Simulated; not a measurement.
# AgBr (Fm-3m): refractive index against wavelength

The refractive index of AgBr (Fm-3m) below the direct gap (2.61 eV on the mesh) is read from one computed spectrum, n = √(Re ε).

Cell: a, b, c = 4.059, 4.059, 4.059 Å (primitive vectors), 2 atoms.

Method: PBE, independent particles, k-mesh 8×8×8 with interpolation inside its cells, Gaussian parameter 0.1 eV.

Launch of the response step: `dft run input.yaml --threads 4 --pin off --max-ram 8192MiB --backend cpu --events-out ev --progress --plain --runs-dir out`. The run took 4 s, on 4 threads of Intel(R) Xeon(R) Platinum 8375C CPU @ 2.90GHz (Ice Lake), on a shared host.

| wavelength (nm) | photon energy E (eV) | n |
| --- | --- | --- |
| 3000 | 0.413 | 2.5382 |
| 2000 | 0.620 | 2.5471 |
| 1550 | 0.800 | ? |
| 1310 | 0.946 | 2.5691 |
| 1064 | 1.165 | 2.5902 |
| 850 | 1.459 | 2.6282 |
| 700 | 1.771 | 2.6850 |

In the single-oscillator model n² − 1 = E₀E_d/(E₀² − E²), so 1/(n² − 1) = E₀/E_d − E²/(E₀E_d) is linear in E².

Working, on the rows shown:

| x = E² (eV²) | y = 1/(n² − 1) |
| --- | --- |
| 0.170801 | 0.18374 |
| 0.384302 | 0.182225 |
| 0.895757 | 0.178563 |
| 1.35784 | 0.175158 |
| 2.12762 | 0.169278 |
| 3.13716 | 0.161051 |

Means: x̄ = 1.3456, ȳ = 0.175. Σ(x − x̄)(y − ȳ) = -0.04828, Σ(x − x̄)² = 6.328. Slope = -0.04828 / 6.328 = -0.00763; intercept = ȳ − slope · x̄ = 0.18527. Turned back into n, the line misses the rows shown by at most 0.002.

**Question.** Fill in the last column of the withheld row.

**Answer.** At x = 0.63984 the line gives y = 0.18039, that is 2.5581. The run gave 2.5579, so the interpolation is off by 0.00015, 0.1 % of the range in the table.

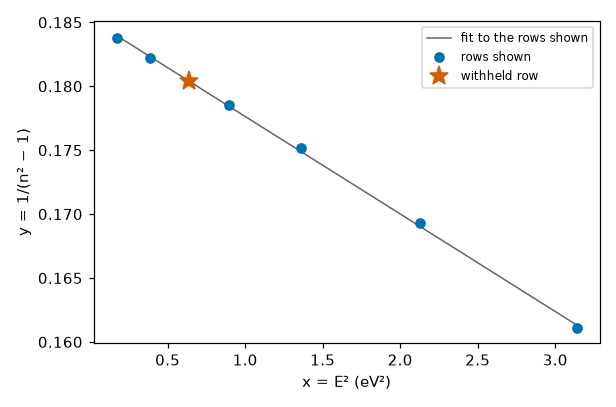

Refitted with all rows, the slope is -0.007632 and the intercept 0.18528. These give E₀ = √(intercept/−slope) = 4.93 eV and E_d = E₀/intercept = 26.6 eV; E₀ is 1.9 times the direct gap. The electronic limit at long wavelengths, without lattice vibrations, is n = √(1 + 1/intercept) = 2.529. The cell comes from an older database entry, whose edges can be off by a per cent or so. Excitons are left out and so are local fields; PBE gaps are as a rule too small. Spin-orbit coupling is left out.
